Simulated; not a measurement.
# SiO2: B on a O site, part 2 of 3

Aim: put B on a O site into a supercell of SiO2 (Ima2 host), relax it, and see where its spin, its levels and any extra charge sit.

DFT PBE, scalar-relativistic, plane waves, PAW. The steps go on from the part before.

### 4 The neutral defect

The input, input.yaml:

```yaml
crystal:
  lattice:
    - [10.217, 0.0, 0.0]
    - [0.0, 7.9579, 0.0]
    - [0.0, 0.0, 9.913]
  atoms:
    - { symbol: Si, position: [0.1064359723, 0.3488886648, 0.2298107824], spin: 0.2 }
    - { symbol: Si, position: [0.6132537186, 0.8734552597, 0.0084495259] }
    - { symbol: Si, position: [0.0845788609, 0.3252791174, 0.7472786256] }
    - { symbol: Si, position: [0.6190410376, 0.8957159846, 0.4910160606] }
    - { symbol: Si, position: [0.4087771087, 0.1628028435, 0.0051365691] }
    - { symbol: Si, position: [0.4007497276, 0.1704540124, 0.5169786123] }
    - { symbol: Si, position: [0.8882308623, 0.6040090239, 0.2494527331] }
    - { symbol: Si, position: [0.8769970612, 0.6115632097, 0.7479901256] }
    - { symbol: Si, position: [0.3705456386, 0.402579863, 0.2473440661] }
    - { symbol: Si, position: [0.9064472228, 0.8269930043, 0.0034818208] }
    - { symbol: Si, position: [0.3826662022, 0.3916682307, 0.756614413] }
    - { symbol: Si, position: [0.9102076098, 0.8304146309, 0.497541816] }
    - { symbol: Si, position: [0.1094391502, 0.1164922126, -0.0041710585] }
    - { symbol: Si, position: [0.1337970954, 0.1006997016, 0.5104847742], spin: 0.2 }
    - { symbol: Si, position: [0.5959292899, 0.651309763, 0.2523126145] }
    - { symbol: Si, position: [0.5854541275, 0.6771994219, 0.7476270508] }
    - { symbol: B, position: [0.1919637696, 0.1762568728, 0.3358459951], spin: 0.21 }
    - { symbol: O, position: [0.5711251324, 0.7068577709, 0.0959239548] }
    - { symbol: O, position: [0.0785660199, 0.1550469311, 0.8380494664] }
    - { symbol: O, position: [0.566292782, 0.7546704833, 0.5967464457] }
    - { symbol: O, position: [0.4254183293, 0.3170223369, 0.1118837351] }
    - { symbol: O, position: [0.4241216888, 0.3412647953, 0.6019721409] }
    - { symbol: O, position: [0.9212872314, 0.7678963582, 0.3420143467] }
    - { symbol: O, position: [0.9121628646, 0.7704188317, 0.8456949343] }
    - { symbol: O, position: [0.3422424107, 0.2404986637, 0.3620901798] }
    - { symbol: O, position: [0.9174699058, 0.656614816, 0.0936697295] }
    - { symbol: O, position: [0.4320994289, 0.2396164031, 0.8547673743] }
    - { symbol: O, position: [0.9084326236, 0.6644390621, 0.5930997086] }
    - { symbol: O, position: [0.0664132881, 0.2862512203, 0.0765051337], spin: 0.2 }
    - { symbol: O, position: [0.0713216732, 0.263661107, 0.5923479881], spin: 0.2 }
    - { symbol: O, position: [0.5954009589, 0.8236835272, 0.3398878618] }
    - { symbol: O, position: [0.5913398263, 0.8366530831, 0.8493267271] }
    - { symbol: O, position: [0.2296083374, 0.4910116077, 0.2222465078], spin: 0.2 }
    - { symbol: O, position: [0.7665608097, 0.920049819, 0.0361700411] }
    - { symbol: O, position: [0.2255330158, 0.4216179524, 0.7716440965] }
    - { symbol: O, position: [0.7733766215, 0.9368945573, 0.5170000672] }
    - { symbol: O, position: [0.2654650502, 0.0749472861, 0.0152765078] }
    - { symbol: O, position: [0.2823471371, 0.058992773, 0.5800548148], spin: 0.2 }
    - { symbol: O, position: [0.7341371092, 0.5522125678, 0.2686327146] }
    - { symbol: O, position: [0.7203701977, 0.5670687638, 0.7598970204] }
    - { symbol: O, position: [0.5218505641, 0.0313628593, 0.0475807294] }
    - { symbol: O, position: [-0.023681679, 0.4432063542, 0.2898223865], spin: 0.2 }
    - { symbol: O, position: [0.5367159635, 0.0711315316, 0.4996925292] }
    - { symbol: O, position: [-0.0356392427, 0.4492211594, 0.786923115] }
    - { symbol: O, position: [0.025746668, -0.0475259613, 0.0405523339] }
    - { symbol: O, position: [0.0354438986, -0.056879384, 0.5362808641], spin: 0.2 }
    - { symbol: O, position: [0.4798297677, 0.5276594776, 0.3074126542] }
    - { symbol: O, position: [0.4594627188, 0.5647757158, 0.7892239731] }
magnetization:
  spin_polarized: true
basis:
  ecutwfc: 420
  fft_grid_basis: typed
kpoints:
  mp_grid: { grid: [1, 2, 1] }
hamiltonian:
  xc: pbe
  pseudopotentials: { kind: paw }
scf:
  occupations: { method: gaussian, width: 0.05 }
output:
  forces: true
  stress: false
  eigenvalues: true
  bader: true
  write_density: true
  volumetric_format: npy
  populations: true
```

Command:

```console
> dft run input.yaml --threads 4 --pin off --max-ram 10240MiB --backend cpu --events-out ev --progress --plain --runs-dir out
```

Standard output:

```text
Warning: RAYON_NUM_THREADS=4 ignored (pool sized by the plan → 4); use --threads N
Engine: dft, aarch64-unknown-linux-gnu
Pseudopotentials: kind: paw
Pseudopotential: Si, paw, valence charge 4, recommended cutoff 420 eV (normal), Si.paw
Pseudopotential: B, paw, valence charge 3, recommended cutoff 420 eV (normal), B.paw
Pseudopotential: O, paw, valence charge 6, recommended cutoff 420 eV (normal), O.paw
Functional definition: PBE
  parameter kappa = 0.804
  parameter beta = 0.06672455060314922
  exchange = pbe_x(kappa = kappa, mu = beta*pi^2/3)
  correlation = pbe_c(beta = beta)
Crystal: 48 atoms, lattice volume = 805.985 Å³
Basis set: ecut = 420 eV, 15793 PW (Γ), exchange–correlation on 144×108×144 points (8 copies of the dense FFT grid, shifted against one another)
Bands: 176, of which v1, the nominal top of the filled ones, is band 127 counted from 1 (126 counted from 0)
Symmetry: 1 space group operations
Space group: P1 (ITA 1), of the structure as read, at distance tolerance 9.3e-5 Å
Magnetic group: BNS 1.1 (UNI 1), of the structure as read, at distance tolerance 9.3e-5 Å
k-points: 2
Non-local potential: Si, projectors of the file, l = 0: 2, l = 1: 2, l = 2: 2
Non-local potential: B, projectors of the file, l = 0: 2, l = 1: 2, l = 2: 1
Non-local potential: O, projectors of the file, l = 0: 2, l = 1: 2, l = 2: 1
PAW form: soft (Blöchl's): semilocal exchange-correlation on the pseudo side does not see the compensation charge
PAW one-centre angular grid: Si, 110 points (default); XC on 64 Gauss nodes
PAW one-centre angular grid: B, 110 points (default); XC on 64 Gauss nodes
PAW one-centre angular grid: O, 110 points (default); XC on 64 Gauss nodes
Initial density: superposition of atomic densities (chi_scale 0.1, normalization cell, long waves kept (reshape's long-wave potential 0.43 eV rms))
Starting moments: Σ|m| = 1.81 μB on 9 of 48 sites
Initial wavefunctions: pseudopotential atomic-orbital guess
Functional: x = pbe(κ = 0.804, μ = 0.2195149727645171), c = pbe(β = 0.06672455060314922)
SCF iter   1: F=—  HF=-27994.444683 eV  |F-HF|=—  |Δ(HF+E_count)|=         —  Δρ=5.54e-2 (↑5.30e-2 ↓5.54e-2)  dr2=9.07e1  dr2_m=3.56e-1  M=1.000 μB ∫|m|=1.120 μB  β_m=0.30  ethr=3.10e-3  ⟨swp⟩=6.0  Hψ=3318  notcnv=0  defer=67
preconditioner: auto → Resta (q_TF=auto, 2.249 Å⁻¹)  ε∞=2.4  [insulator: Δε(μ)=0.254 eV  Ē_g=17.287 eV  σ=0.050 eV  W_gap=1.00  n_scr=156 (ndim 8)  ℏωp=20.8 eV  f_vac=0.235  D(μ)=0.03/eV (n_scr^D=0)  ε∞_Penn≈2.4]
spin=Collinear: Resta preconditioning applied to the charge; magnetization (m = ρ↑ − ρ↓) channel mixes plain (no charge-response kernel on spin).
SCF iter   2: F=—  HF=-27972.427931 eV  |F-HF|=—  |Δ(HF+E_count)|=    2.20e1  Δρ=2.55e-2 (↑2.45e-2 ↓2.55e-2)  dr2=2.03e1  dr2_m=1.76e-1  M=1.000 μB ∫|m|=1.099 μB  β_m=0.30  ethr=3.10e-3  ⟨swp⟩=3.0  Hψ=1349  notcnv=0  defer=178
SCF iter   3: F=—  HF=-27967.825660 eV  |F-HF|=—  |Δ(HF+E_count)|=    4.60e0  Δρ=1.38e-2 (↑1.38e-2 ↓1.34e-2)  dr2=3.17e0  dr2_m=8.32e-2  M=1.000 μB ∫|m|=1.094 μB  β_m=0.30  ethr=3.10e-3  ⟨swp⟩=3.2  Hψ=1674  notcnv=0  defer=180
SCF iter   4: F=—  HF=-27967.561906 eV  |F-HF|=—  |Δ(HF+E_count)|=   2.64e-1  Δρ=3.80e-3 (↑3.80e-3 ↓3.57e-3)  dr2=2.22e-1  dr2_m=4.10e-2  M=1.000 μB ∫|m|=1.080 μB  β_m=0.30  ethr=1.25e-3  ⟨swp⟩=3.8  Hψ=1335  notcnv=0  defer=180
SCF iter   5: F=—  HF=-27967.594729 eV  |F-HF|=—  |Δ(HF+E_count)|=   3.28e-2  Δρ=2.18e-3 (↑2.18e-3 ↓2.14e-3)  dr2=6.31e-2  dr2_m=2.38e-2  M=1.000 μB ∫|m|=1.075 μB  β_m=0.30  ethr=8.76e-5  ⟨swp⟩=2.0  Hψ=836  notcnv=0  defer=180
SCF iter   6: F=—  HF=-27967.619785 eV  |F-HF|=—  |Δ(HF+E_count)|=   2.51e-2  Δρ=1.57e-3 (↑1.57e-3 ↓1.38e-3)  dr2=8.51e-3  dr2_m=1.41e-2  M=1.000 μB ∫|m|=1.072 μB  β_m=0.30  ethr=2.50e-5  ⟨swp⟩=2.0  Hψ=894  notcnv=0  defer=180
SCF iter   7: F=—  HF=-27967.632237 eV  |F-HF|=—  |Δ(HF+E_count)|=   1.25e-2  Δρ=1.06e-3 (↑1.06e-3 ↓1.05e-3)  dr2=1.93e-3  dr2_m=7.84e-3  M=1.000 μB ∫|m|=1.070 μB  β_m=0.30  ethr=3.36e-6  ⟨swp⟩=2.2  Hψ=1025  notcnv=0  defer=180
Mixer restart at iter 7: flushing history
spin-set hold released at iteration 7 (site moments contracting): the magnetisation degrees of freedom join the quasi-Newton model from the next iteration; the mixer history was flushed
SCF iter   8: F=—  HF=-27967.638183 eV  |F-HF|=—  |Δ(HF+E_count)|=   5.95e-3  Δρ=8.00e-4 (↑8.00e-4 ↓7.77e-4)  dr2=1.13e-3  dr2_m=4.41e-3  M=1.000 μB ∫|m|=1.069 μB  β_m=0.65  ethr=7.64e-7  ⟨swp⟩=2.2  Hψ=886  notcnv=0  defer=180
SCF iter   9: F=—  HF=-27967.645393 eV  |F-HF|=—  |Δ(HF+E_count)|=   7.21e-3  Δρ=9.50e-5 (↑8.86e-5 ↓9.50e-5)  dr2=1.75e-4  dr2_m=1.51e-5  M=1.000 μB ∫|m|=1.069 μB  β_m=0.61  ethr=4.47e-7  ⟨swp⟩=3.0  Hψ=1393  notcnv=0  defer=180
SCF iter  10: F=—  HF=-27967.645352 eV  |F-HF|=—  |Δ(HF+E_count)|=   4.10e-5  Δρ=3.55e-5 (↑3.05e-5 ↓3.55e-5)  dr2=2.42e-5  dr2_m=4.56e-6  M=1.000 μB ∫|m|=1.069 μB  β_m=0.71  ethr=6.94e-8  ⟨swp⟩=2.0  Hψ=1030  notcnv=0  defer=180
SCF iter  11: F=—  HF=-27967.646105 eV  |F-HF|=—  |Δ(HF+E_count)|=   7.53e-4  Δρ=1.03e-5 (↑9.12e-6 ↓1.03e-5)  dr2=2.96e-6  dr2_m=3.76e-7  M=1.000 μB ∫|m|=1.069 μB  β_m=0.81  ethr=9.55e-9  ⟨swp⟩=2.0  Hψ=1121  notcnv=0  defer=180
SCF iter  12: F=—  HF=-27967.646101 eV  |F-HF|=—  |Δ(HF+E_count)|=   4.76e-6  Δρ=4.63e-6 (↑4.63e-6 ↓4.56e-6)  dr2=5.58e-7  dr2_m=9.39e-9  M=1.000 μB ∫|m|=1.069 μB  β_m=0.75  ethr=1.17e-9  ⟨swp⟩=2.5  Hψ=944  notcnv=0  defer=180
SCF iter  13: F=—  HF=-27967.646100 eV  |F-HF|=—  |Δ(HF+E_count)|=   4.53e-7  Δρ=1.69e-6 (↑1.69e-6 ↓1.66e-6)  dr2=6.95e-8  dr2_m=4.28e-9  M=1.000 μB ∫|m|=1.069 μB  β_m=0.75  ethr=3.95e-11  ⟨swp⟩=15.0  Hψ=4922  notcnv=0
SCF iter  14: F=—  HF=-27967.646100 eV  |F-HF|=—  |Δ(HF+E_count)|=   5.86e-8  Δρ=5.47e-7 (↑5.47e-7 ↓5.43e-7)  dr2=7.98e-9  dr2_m=6.34e-10  M=1.000 μB ∫|m|=1.069 μB  β_m=0.77  ethr=2.75e-11  ⟨swp⟩=5.0  Hψ=2442  notcnv=0
SCF iter  15: F=-27967.646100 eV  HF=-27967.646100 eV  |F-HF|=2.21e-9  |Δ(HF+E_count)|=   8.21e-9  Δρ=3.04e-7 (↑3.04e-7 ↓2.96e-7)  dr2=2.19e-9  dr2_m=7.31e-11  M=1.000 μB ∫|m|=1.069 μB  ethr=3.15e-12  ⟨swp⟩=3.2  Hψ=1685  notcnv=0
SCF 1 converged in 15 iterations: F = -27967.646100 eV  dr2 = 2.19e-9
SCF converged after 15 iterations
Magnetization: 1.0000 μB (127.0000 up, 126.0000 down)
Absolute magnetization: 1.0711 μB (∫|ρ↑−ρ↓|, with the PAW one-centre terms)
Spin contamination: 0.0039 ħ² per cell (⟨S²⟩ above its minimum at these occupations)
Per-site moments (μB) at R_I (Å): [(0.003744308487701658, 0.6758700047626361), (4.053888011366829e-6, 0.6653477989822467), (0.0009435450512128475, 0.6673779951122176), (2.742444123866301e-6, 0.669131882640764), (4.9839236045485257e-5, 0.6658737918396916), (0.00029867881444323836, 0.6630708572084437), (0.0006810884493813323, 0.6661123875264094), (1.754632475923137e-5, 0.6670123313298016), (0.0005540494473072469, 0.662706588588744), (8.669830901645605e-5, 0.6674154439579265), (8.501351335337975e-5, 0.6674149454207405), (1.0442494953496195e-5, 0.6637440184478831), (-7.725867068539741e-5, 0.6691377209592658), (0.0019158688297903205, 0.6712068997128068), (5.2968278001956225e-5, 0.6696409558087439), (9.541678820471434e-7, 0.6686403156463614), (0.21475236432958208, 0.6761077498116296), (2.2545855028610903e-5, 0.6731462222046776), (0.000717446160104568, 0.6702255873312727), (-3.0604597864363103e-6, 0.6713504650675849), (0.0002955131957567745, 0.662706588588744), (0.0005202211744674744, 0.6669985494403976), (0.00031703032938289844, 0.6698914461762845), (0.00017203339836479144, 0.6718356240994456), (0.03287234100660959, 0.6761077498116296), (0.00013722814150476654, 0.6714109337327581), (0.0003130548737207754, 0.6717994885117743), (-6.694925361814038e-5, 0.6699478137728492), (0.007994198264703928, 0.6724929064708602), (0.016455855095068674, 0.6673779951122176), (6.903627002300882e-5, 0.669131882640764), (7.987296984035527e-6, 0.6682043641366203), (0.004234241429240403, 0.6690400628293042), (2.9152048129204437e-5, 0.6735781095587415), (-3.2707475036473106e-5, 0.6723126162804884), (3.117538950350521e-5, 0.6727894673383222), (0.008005281342686164, 0.6705944180391278), (0.003090210128808205, 0.6703795319763466), (0.0003216708143755675, 0.6704884639914581), (6.536642774208736e-6, 0.675666516711066), (5.858699406410171e-5, 0.6653477989822467), (0.00724062946573762, 0.6661123875264094), (-0.000247987903114145, 0.6630708572084437), (0.0006032826367595541, 0.6670123313298016), (0.00175279350100997, 0.6674154439579265), (0.0011533033600107786, 0.6637440184478831), (0.00034088839418291463, 0.6641164487543977), (0.00010232453094008449, 0.6674149454207405)]
Free energy (F): -27967.646100 eV
Harris-Foulkes:  -27967.646100 eV  (|F-HF|=2.21e-9)
Internal energy: -27967.646100 eV  (E = F + TS)
E sigma→0 (E₀):  -27967.646100 eV
Fermi energy:    4.170514 eV
--- Per-component energies (eV) ---
  E_band       = -1703.457888
  E_kinetic    = 6289.133131
  E_local      = -21803.996270  (includes V_loc(G=0)·N_el)
  E_nonlocal   = 1884.455308
  E_hartree    = 8421.929085
  E_xc         = -3222.209479
  E_vxc        = -3731.544384  (∫ρ·V_xc dr)
  E_paw        = -13214.148118  (= ΣΔE_a)
  E_vpaw       = -1185.445572  (= ΣTr[D̂ρ^β])
  E_aug_tail   = 0.079682  (compensation charges beyond the density's cutoff)
  E_ewald      = -6322.889439
  E_smearing   = -0.000000  (= −TS)
  E_closure    = -0.000000  (closes the sum)
  Σ components = -27967.646100   (vs F -27967.646100, Δ=0.00e0)
--- Forces (eV/Å), atoms counted from 1 ---
  atom   1  Si    -0.00574528     0.00314312    -0.00216197
  atom   2  Si    -0.00276588    -0.00040392    -0.00829667
  atom   3  Si     0.00485487     0.01256979    -0.00137708
  atom   4  Si    -0.00272765    -0.00873441     0.00207382
  atom   5  Si     0.00402671     0.00436638    -0.00476928
  atom   6  Si     0.02174384     0.00244331     0.00709693
  atom   7  Si    -0.00245749    -0.00294964    -0.00188523
  atom   8  Si    -0.01321627    -0.00507191     0.00027899
  atom   9  Si     0.01057611     0.00165965    -0.00601557
  atom  10  Si    -0.00848918     0.00008843    -0.00627194
  atom  11  Si     0.00519262     0.00706223     0.00134563
  atom  12  Si    -0.00916956    -0.00429191     0.00355891
  atom  13  Si     0.00750291    -0.00477097    -0.00008993
  atom  14  Si    -0.00310394    -0.01246427     0.02514510
  atom  15  Si    -0.00290803     0.00614808    -0.00877314
  atom  16  Si    -0.00072786     0.00265747     0.00015399
  atom  17  B      0.00710951     0.00708883    -0.01939419
  atom  18  O     -0.00203976    -0.00353956     0.00473060
  atom  19  O      0.00126686    -0.00401641     0.00480257
  atom  20  O      0.00292131     0.00244182    -0.00364917
  atom  21  O     -0.00378540     0.00582115     0.00768627
  atom  22  O     -0.00082765    -0.00469095    -0.00922096
  atom  23  O      0.00199135    -0.00077397     0.00095063
  atom  24  O      0.00354307     0.00143070     0.00406838
  atom  25  O     -0.00411355    -0.00559044     0.00187566
  atom  26  O      0.00064475    -0.00074961     0.00236046
  atom  27  O     -0.00261088    -0.00464673     0.00502460
  atom  28  O      0.00079546     0.00652099    -0.00139225
  atom  29  O     -0.00071349    -0.00024605     0.00185014
  atom  30  O     -0.00685788    -0.00260288    -0.00524836
  atom  31  O      0.00048275    -0.00057646     0.00128909
  atom  32  O      0.00142781     0.00315295     0.00047537
  atom  33  O     -0.00046848     0.00443050    -0.00106703
  atom  34  O      0.00537504    -0.00034966     0.00086660
  atom  35  O     -0.00920358    -0.00376671     0.00048488
  atom  36  O      0.00594978     0.00115210    -0.00090437
  atom  37  O     -0.00359579     0.00004156     0.00115245
  atom  38  O     -0.00134983    -0.00159113     0.00081927
  atom  39  O      0.00187035    -0.00359758     0.00292455
  atom  40  O      0.00716958     0.00290260    -0.00184541
  atom  41  O     -0.00177560     0.00193505     0.00221991
  atom  42  O     -0.00132128    -0.00087029     0.00104320
  atom  43  O     -0.00332534     0.00506906    -0.00071941
  atom  44  O      0.00277222    -0.00234090    -0.00113953
  atom  45  O      0.00482019     0.00238012     0.00179666
  atom  46  O      0.00183536     0.00380386    -0.00376673
  atom  47  O     -0.00674029    -0.00523582    -0.00032316
  atom  48  O     -0.00384928    -0.00442755     0.00224407
  max |Σ_I F_I| component: 1.68e-5 eV/Å
--- Band table (eV) ---
[... 4 lines left out ...]
--- Löwdin populations: 48 sites ---
  site symbol       q [e]    m [muB]
     0     Si      2.4863     0.0243
     1     Si      2.2007     0.0000
     2     Si      2.2106     0.0005
     3     Si      2.1953     0.0000
     4     Si      2.1941     0.0002
     5     Si      2.2125     0.0010
     6     Si      2.2094     0.0003
     7     Si      2.1984     0.0001
     8     Si      2.2106     0.0049
     9     Si      2.2012     0.0004
    10     Si      2.2027     0.0006
    11     Si      2.2030    -0.0001
    12     Si      2.2096     0.0030
    13     Si      2.4735     0.0180
    14     Si      2.2030     0.0003
    15     Si      2.2004     0.0000
    16      B      3.5654     0.8289
    17      O      6.7899     0.0000
    18      O      6.7906     0.0007
    19      O      6.7914    -0.0000
    20      O      6.7900     0.0004
    21      O      6.7826     0.0004
    22      O      6.7937     0.0002
    23      O      6.7919     0.0002
    24      O      6.5857     0.0321
    25      O      6.7911     0.0002
    26      O      6.7908     0.0003
    27      O      6.7941    -0.0001
    28      O      6.7801     0.0095
    29      O      6.7837     0.0216
    30      O      6.7947     0.0001
    31      O      6.7947     0.0000
    32      O      6.7633     0.0060
    33      O      6.7875     0.0000
    34      O      6.7878    -0.0000
    35      O      6.7848     0.0000
    36      O      6.7835     0.0079
    37      O      6.7692     0.0039
    38      O      6.7832     0.0004
    39      O      6.7869     0.0000
    40      O      6.7842     0.0001
    41      O      6.7682     0.0108
    42      O      6.7712    -0.0003
    43      O      6.7784     0.0007
    44      O      6.7789     0.0017
    45      O      6.7688     0.0018
    46      O      6.7703     0.0001
    47      O      6.7806     0.0001
  spilling = 0.013958 (of n_electrons = 253.000000)
--- Bader charges: 48 sites ---
  site symbol  charge [e]  shift [e]    m [muB]
     0     Si      2.9938     0.0137     0.0206
     1     Si      3.2899     0.0100     0.0000
     2     Si      3.2866     0.0103     0.0013
     3     Si      3.2920     0.0107     0.0000
     4     Si      3.2957     0.0104     0.0001
     5     Si      3.2637     0.0103     0.0005
     6     Si      3.2864     0.0106     0.0010
     7     Si      3.2905     0.0103     0.0000
     8     Si      3.2659     0.0105     0.0015
     9     Si      3.2895     0.0103     0.0001
    10     Si      3.2880     0.0103     0.0001
    11     Si      3.2920     0.0104     0.0000
    12     Si      3.2866     0.0109     0.0004
    13     Si      2.9971     0.0142     0.0139
    14     Si      3.2875     0.0109     0.0001
    15     Si      3.2908     0.0108     0.0000
    16      B     -1.0369     0.0116     0.7666
    17      O     -1.6441     0.0053     0.0001
    18      O     -1.6449     0.0055     0.0012
    19      O     -1.6471     0.0054     0.0000
    20      O     -1.6487     0.0051     0.0018
    21      O     -1.6406     0.0050     0.0014
    22      O     -1.6493     0.0054     0.0015
    23      O     -1.6469     0.0054     0.0003
    24      O     -1.6304     0.0050     0.0775
    25      O     -1.6456     0.0054     0.0003
    26      O     -1.6470     0.0054     0.0007
    27      O     -1.6481     0.0054    -0.0001
    28      O     -1.6502     0.0054     0.0142
    29      O     -1.6434     0.0050     0.0278
    30      O     -1.6488     0.0054     0.0005
    31      O     -1.6485     0.0051     0.0000
    32      O     -1.6295     0.0058     0.0110
    33      O     -1.6459     0.0053     0.0001
    34      O     -1.6485     0.0052    -0.0001
    35      O     -1.6440     0.0053     0.0001
    36      O     -1.6544     0.0054     0.0199
    37      O     -1.6294     0.0057     0.0076
    38      O     -1.6448     0.0055     0.0005
    39      O     -1.6455     0.0053     0.0000
    40      O     -1.6426     0.0047     0.0003
    41      O     -1.6407     0.0052     0.0146
    42      O     -1.6404     0.0052    -0.0003
    43      O     -1.6408     0.0050     0.0010
    44      O     -1.6438     0.0050     0.0063
    45      O     -1.6497     0.0052     0.0041
    46      O     -1.6371     0.0051     0.0012
    47      O     -1.6384     0.0051     0.0002
  estimated error of the sums over rays = 6.0e-4 e
```

It took 2.2 min on 4 threads of Arm Neoverse V2, shared host; peak memory 2.4 GiB.

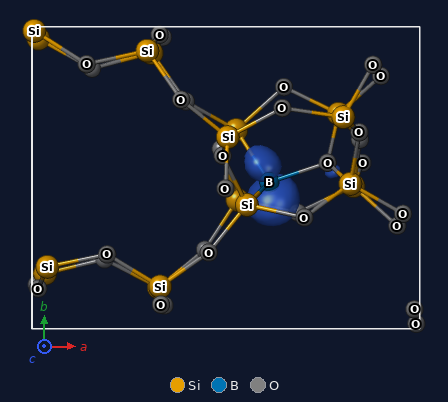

Spin density (up less down): blue surfaces at +0.1 (nothing reaches −0.1) e/Å³, in the supercell (defect at the centre) seen along the c axis.

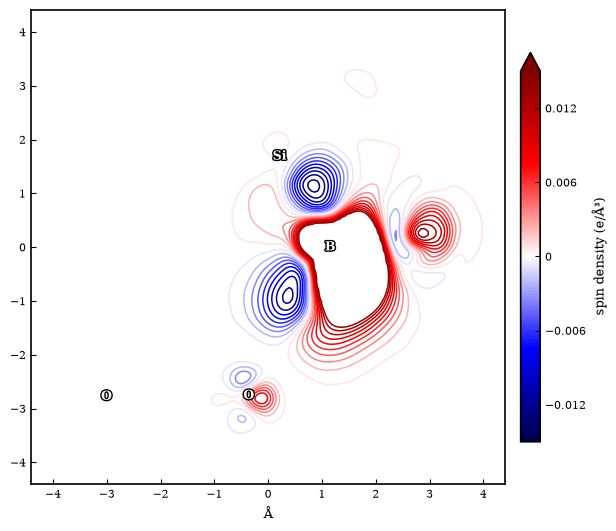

Second picture: a map on a plane through the defect site (centre) and two of its neighbours.

How large is the moment, and where does it sit?

- The supercell carries 1.0 μB.
- The unpaired spin is localised: about 95 % lies on the atoms within 3.2 Å of the site, which are 20 % of all atoms; mostly on one B atom 1.2 Å from the site (75 %) and one O atom 2.7 Å from the site (under 10 %).

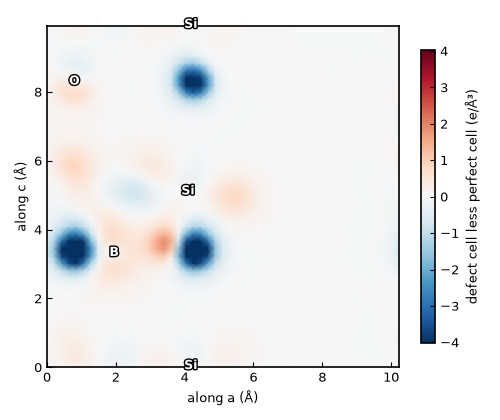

Density of the defect cell less that of the perfect one in a lattice plane of the grid's cell (edges 10.22 and 9.91 Å, at 0.170 of the third edge), which holds Si and B and O; moved atoms show as pairs of gain and loss.

[end of part 2 of 3]
